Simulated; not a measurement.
**Work function of Al(111): what the settings cost and change**

How far do functional and pseudopotentials move the work function of Al(111), and at what cost?

Main program and level: unnamed code; plane-wave DFT, PBE, built-in PAW, in the first sound run; inputs show where later runs differ.

Experimental background.

“Properties of real metallic surfaces: Effects of density functional semilocality and van der Waals nonlocality” (2017, arxiv:1702.08515) quotes from earlier work for Al (clean (111) face, a compiled value): work function (clean (111) face, a compiled value) 4.32 eV.

Report form: the programs' logs are mostly left out.

### Step 1. The structure

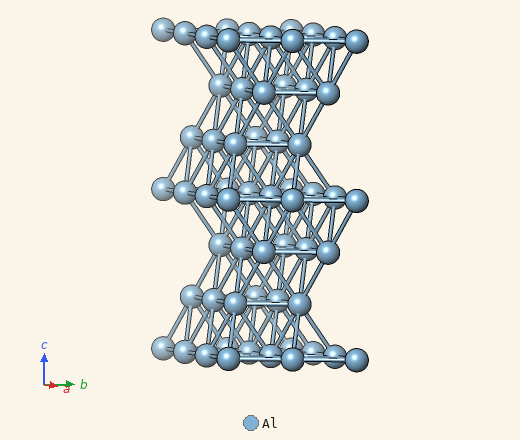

The cell as given, from the side, with the c axis up (aluminium light blue). 3×2×1 cells are drawn. Some periodic images of atoms are drawn too.

The cell holds 7 atoms: 7 Al. Its edges and angles: a = 2.864 Å, b = 2.864 Å, c = 32.030 Å, α = 90.0°, β = 90.0°, γ = 60.0°. Vacuum lies along c.

### Step 2. Slab, setting PBE, built-in PAW (420 eV)

A work function rests on the faint tail of the density, so the SCF threshold is tight. PBE on the default files comes first; the next runs keep the geometry and change functional or files, each at the cutoff that its files recommend; a relaxation and, for heavy metals, spin-orbit coupling close the ladder.

File input.yaml:

```yaml
crystal:
  lattice:
    - [2.8637824638, 0.0, 0.0]
    - [1.4318912319, 2.4801083646, 0.0]
    - [0.0, 0.0, 32.0296115413]
  atoms:
    - { symbol: Al, position: [0.0, 0.0, 0.2809899829] }
    - { symbol: Al, position: [0.3333333333, 0.3333333333, 0.3539933219] }
    - { symbol: Al, position: [0.6666666667, 0.6666666667, 0.426996661] }
    - { symbol: Al, position: [0.0, 0.0, 0.5] }
    - { symbol: Al, position: [0.3333333333, 0.3333333333, 0.573003339] }
    - { symbol: Al, position: [0.6666666667, 0.6666666667, 0.6460066781] }
    - { symbol: Al, position: [0.0, 0.0, 0.7190100171] }
kpoints:
  mp_grid: { grid: [16, 16, 1] }
hamiltonian:
  xc: pbe
scf:
  occupations: { method: fermi_dirac, width: 0.1 }
  convergence: { dr2_threshold: 1.0e-09 }
efield:
  axis: 3
  dipole_correction: true
  ramp_position: 0.97
  ramp_width: 0.06
output:
  write_potential: true
  write_density: true
  volumetric_format: npy
  elf: true
```

The run is started by

```console
$ dft run input.yaml --threads 2 --pin off --max-ram 3072MiB --backend cpu --events-out ev --progress --plain --runs-dir out
```

The job ended after 8.6 s (2 threads of Arm Neoverse V2, shared host; peak memory 0.44 GiB).

This step gave:

- energy at zero smearing: -3761.7916 eV
- work function, upper face: 4.039 eV

Running mean over 2.338 Å of the planar mean; the ramp of the sawtooth is left out. Table of electron's electrostatic potential energy less the Fermi level by z:

```
z (Å)  electron's electrostatic potential energy less the Fermi level (eV)
    4                                                                 4.04
    6                                                                 3.95
    8                                                                -1.35
   10                                                                -4.57
   12                                                                -4.60
   14                                                                -4.61
   16                                                                -4.61
   18                                                                -4.61
   20                                                                -4.60
   22                                                                -4.58
   24                                                                -1.49
   26                                                                 3.94
   28                                                                 4.04
```

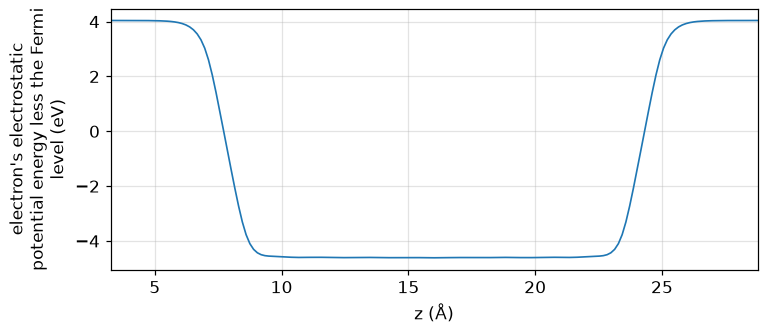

Electron's electrostatic potential energy less the Fermi level against z.

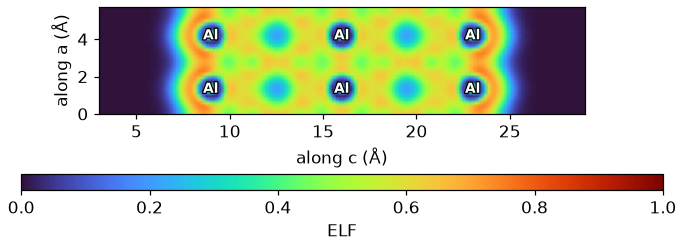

ELF in the ca plane at fractional y = 0.000, with atoms of Al within 0.2 Å of it. It is the smooth field of the valence electrons, not physical close to the nuclei. The map starts off the cell's origin, so that atoms lie inside it. The far vacuum is left out of the map.

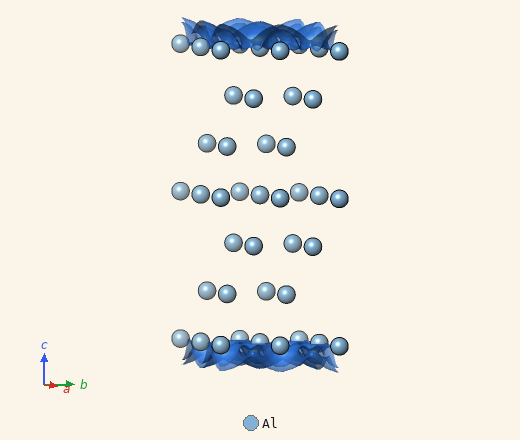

Surface of ELF = 0.69. 2×2×1 cells are drawn.

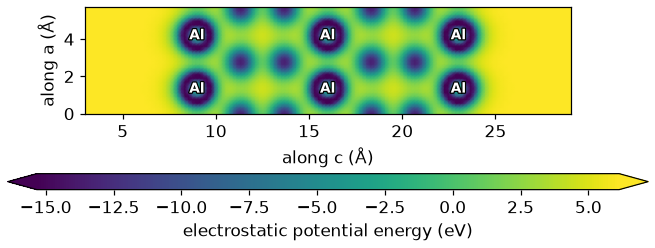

Electrostatic potential energy in the ca plane at fractional y = 0.000, with atoms of Al within 0.2 Å of it. With pseudopotentials it is smooth inside the atoms' cores, unlike the true potential. The map starts off the cell's origin, so that atoms lie inside it. The far vacuum is left out of the map.

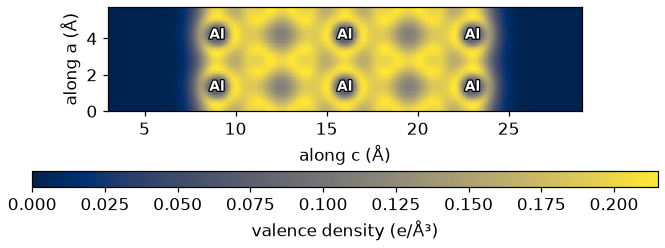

Valence density in the ca plane at fractional y = 0.000, with atoms of Al within 0.2 Å of it. It is the smooth field of the valence electrons, not physical close to the nuclei. The map starts off the cell's origin, so that atoms lie inside it. The far vacuum is left out of the map.

The work function is 4.039 eV.

### Step 3. Slab

This step: plane-wave DFT, LDA, built-in PAW.

input.yaml: that of step 2 with these lines changed.

```diff
@@ -16,3 +16,3 @@
 hamiltonian:
-  xc: pbe
+  xc: lda
 scf:
@@ -29,2 +29 @@
   volumetric_format: npy
-  elf: true
```

The job ended after 8.1 s (2 threads; peak memory 0.43 GiB; 15 s of CPU time).

The work function is 4.207 eV, +0.168 eV from the run “PBE, built-in PAW (420 eV)”, at 0.94 times its CPU time.

### Step 4. Run

This step: plane-wave DFT, PBEsol, built-in PAW.

input.yaml: that of step 3 with these lines changed.

```diff
@@ -16,3 +16,3 @@
 hamiltonian:
-  xc: lda
+  xc: pbesol
 scf:
```

Run time: 7.6 s. Hardware: 2 threads; peak memory 0.44 GiB; 15 s of CPU time.

The work function is 4.098 eV, +0.059 eV from the run “PBE, built-in PAW (420 eV)”, at 0.90 times its CPU time.

### Step 5. Run

This step: plane-wave DFT, RPBE, built-in PAW.

input.yaml: that of step 4 with these lines changed.

```diff
@@ -16,3 +16,3 @@
 hamiltonian:
-  xc: pbesol
+  xc: rpbe
 scf:
```

Run time: 7.6 s. Hardware: 2 threads; peak memory 0.44 GiB.

The work function is 3.965 eV, -0.074 eV from the run “PBE, built-in PAW (420 eV)”, at 0.90 times its CPU time.

### Step 6. Slab

This step: plane-wave DFT, r2SCAN, built-in PAW.

input.yaml: that of step 5 with these lines changed.

```diff
@@ -16,3 +16,3 @@
 hamiltonian:
-  xc: rpbe
+  xc: r2scan
 scf:
```

The job ended after 16 s (2 threads; peak memory 0.86 GiB).

The work function is 4.086 eV, +0.047 eV from the run “PBE, built-in PAW (420 eV)”, at 1.9 times its CPU time.

### Step 7. Slab

This step: plane-wave DFT, PBE, JTH PAW.

input.yaml: that of step 6 with these lines changed.

```diff
@@ -16,3 +16,4 @@
 hamiltonian:
-  xc: r2scan
+  xc: pbe
+  pseudopotentials: { kind: paw, source: jth }
 scf:
```

It took 12 s on 2 threads; peak memory 0.54 GiB; 23 s of CPU time.

The work function is 4.041 eV, +0.002 eV from the run “PBE, built-in PAW (420 eV)”, at 1.4 times its CPU time.

### Step 8. Slab

This step: plane-wave DFT, PBE, norm-conserving.

input.yaml: that of step 7 with these lines changed.

```diff
@@ -17,3 +17,3 @@
   xc: pbe
-  pseudopotentials: { kind: paw, source: jth }
+  pseudopotentials: { kind: nc }
 scf:
```

Wall time 11 s (2 threads); peak memory 0.45 GiB; 21 s of CPU time.

The work function is 4.042 eV, +0.003 eV from the run “PBE, built-in PAW (420 eV)”, at 1.3 times its CPU time.

### Step 9. Slab

This step: plane-wave DFT, LDA, norm-conserving.

input.yaml: that of step 8 with these lines changed.

```diff
@@ -16,3 +16,3 @@
 hamiltonian:
-  xc: pbe
+  xc: lda
   pseudopotentials: { kind: nc }
```

Elapsed: 12 s, on 2 threads; peak memory 0.48 GiB; 23 s of CPU time.

The work function is 4.210 eV, +0.171 eV from the run “PBE, built-in PAW (420 eV)”, at 1.4 times its CPU time.

### Step 10. Slab, setting PBE, all layers relaxed

This step: plane-wave DFT, PBE, built-in PAW.

input.yaml: that of step 9 with these lines changed.

```diff
@@ -16,4 +16,3 @@
 hamiltonian:
-  xc: lda
-  pseudopotentials: { kind: nc }
+  xc: pbe
 scf:
@@ -26,2 +25,5 @@
   ramp_width: 0.06
+relax:
+  f_tol: 0.01
+  max_steps: 40
 output:
```

The job ended after 13 s (2 threads; peak memory 0.44 GiB).

The relaxation took 3 steps and lowered the energy by 8.8e-4 eV; the largest force on the free atoms ends at 2.7e-4 eV/Å.

The work function is 4.034 eV, -0.005 eV from the run “PBE, built-in PAW (420 eV)”, at 1.6 times its CPU time.

### Step 11. The series together

Times are for 2 threads of Arm Neoverse V2, shared host. The series side by side:

```
no.                        setting  work function, upper face (eV)   time  memory (GiB)
  1       PBE, built-in PAW (420 eV)                           4.039  8.6 s          0.44
  2       LDA, built-in PAW (420 eV)                           4.207  8.1 s          0.43
  3    PBEsol, built-in PAW (420 eV)                           4.098  7.6 s          0.44
  4      RPBE, built-in PAW (420 eV)                           3.965  7.6 s          0.44
  5    r2SCAN, built-in PAW (500 eV)                           4.086   16 s          0.86
  6          PBE, JTH PAW (570 eV)                           4.041   12 s          0.54
  7  PBE, norm-conserving (544 eV)                           4.042   11 s          0.45
  8  LDA, norm-conserving (599 eV)                           4.210   12 s          0.48
  9        PBE, all layers relaxed                           4.034   13 s          0.44
```

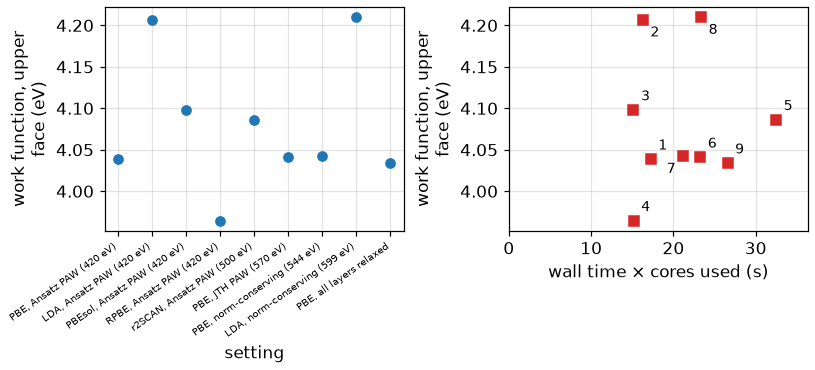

The series as plots; the last panel sets the first result against cost, with the runs numbered as in the table.

### Step 12. Varying the input

An input spoilt on purpose, to show how the run answers: it repeats the earlier run “PBE, built-in PAW (420 eV)” with efield.axis from 3 to 1, and scf.max_iter set to 100; its output block differs too.

input.yaml: that of step 10 with these lines changed.

```diff
@@ -20,4 +20,5 @@
   convergence: { dr2_threshold: 1.0e-09 }
+  max_iter: 100
 efield:
-  axis: 3
+  axis: 1
   dipole_correction: true
@@ -25,5 +26,2 @@
   ramp_width: 0.06
-relax:
-  f_tol: 0.01
-  max_steps: 40
 output:
```

Wall time 0.19 s (2 threads); peak memory 0.31 GiB.

The program refused the input before any cycle.

The program's message: “Error: efield: ion 0 (Al) at fractional coordinate 0.0000 along the field axis lies inside the sawtooth ramp with 2 of the planes that the density is read on at each end, [0.8700, 0.1300] — the ramp m …”

The fault put into the input: the field along an axis without vacuum.

### Step 13. Results

| Quantity | Value |
| --- | --- |
| work function, PBE, built-in PAW (420 eV) | 4.039 eV |
| work function, LDA, built-in PAW (420 eV) | 4.207 eV |
| work function, RPBE, built-in PAW (420 eV) | 3.965 eV |
| work function, r2SCAN, built-in PAW (500 eV) | 4.086 eV |
| work function, LDA, norm-conserving (599 eV) | 4.210 eV |
| work function, PBE, all layers relaxed | 4.034 eV |

**Reading.** PBE on the default files gives 4.04 eV, and the settings tried spread the value from 3.96 to 4.21 eV. At one geometry LDA lies 0.17 eV above PBE. The choice of pseudopotentials moves the PBE value by 0.003 eV. Relaxing the layers changes it by -0.005 eV. The ladder's slabs use the tabulated experimental lattice constant (two decimals; a low-temperature value for the alkali metals).

Calculation against experiment:

| quantity | measured | PBE, built-in PAW (420 eV) | LDA, built-in PAW (420 eV) | PBEsol, built-in PAW (420 eV) | RPBE, built-in PAW (420 eV) | r2SCAN, built-in PAW (500 eV) | LDA, norm-conserving (599 eV) | PBE, all layers relaxed |
| --- | --- | --- | --- | --- | --- | --- | --- | --- |
| work function (clean (111) face, a compiled value) (eV) | 4.32 | 4.04 (-0.28 eV) | 4.21 (-0.11 eV) | 4.10 (-0.22 eV) | 3.96 (-0.36 eV) | 4.09 (-0.23 eV) | 4.21 (-0.11 eV) | 4.03 (-0.29 eV) |

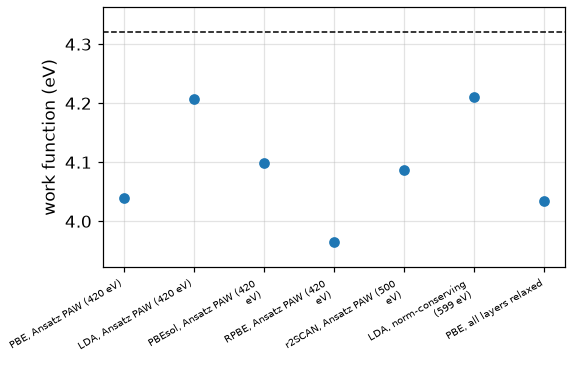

The work function by level; the dashed line is the measured value.

Measured values from arxiv:1702.08515 (2017).

Verdict: For the work function, of the levels listed nearest comes LDA, norm-conserving (599 eV) (-0.11 eV, good agreement) and farthest RPBE, built-in PAW (420 eV) (-0.36 eV, a clear miss). The grades are ours: good and fair within 3 and 7 % for the work function.

[Logs are printed without paths, hosts, clocks, repeated set-up lines and the standing remarks that a program may print on its own settings, such as how far it seeks lower states.]

[Hosts, paths, dates, database ids (printed as entryN), source tags and the programs' standing remarks are cut or masked in the printed files.]

[Maps of the electrostatic potential energy from the program leave out the sawtooth potential of an applied field or a dipole correction, so their vacuum need not be flat; planar profiles and work functions include it.]
